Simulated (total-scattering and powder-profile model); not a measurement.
# What X-rays and neutrons weigh differently in Cs₂HgCl₄

Cs₂HgCl₄ (space group Pnma, No. 62); a = 9.773 Å, b = 7.528 Å and c = 13.373 Å. Both functions were computed from this structure, cut at Q = 25 Å⁻¹.

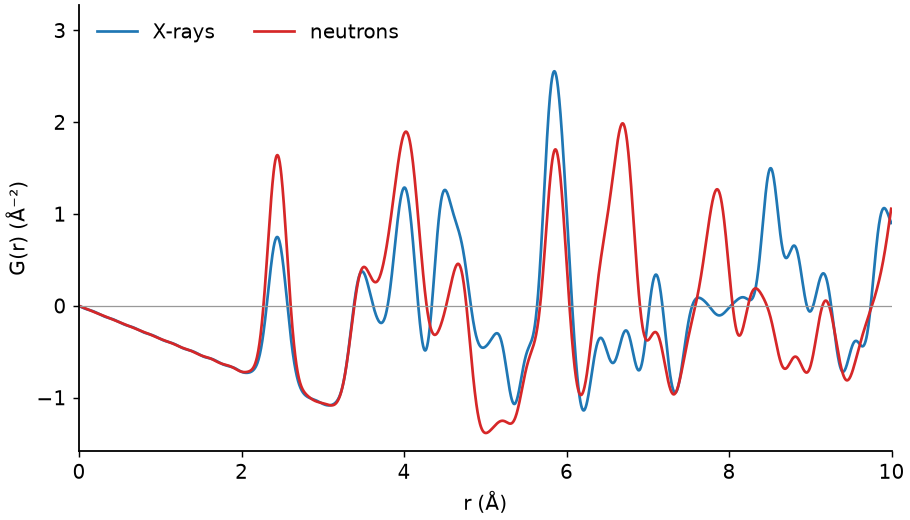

Every pair of atoms contributes at the same distance to both curves, but not with the same weight, since it counts by the product of what both atoms scatter. Hg–Hg pairs, nearest at 5.98 Å, have a weight of 4.71 with X-rays and 2.06 with neutrons (1 would be a pair of average scatterers). X-rays weigh atoms by their electrons (Hg 80, Cs 55 and Cl 17), neutrons by nuclear scattering lengths (Hg 12.7 fm, Cs 5.4 fm and Cl 9.6 fm).
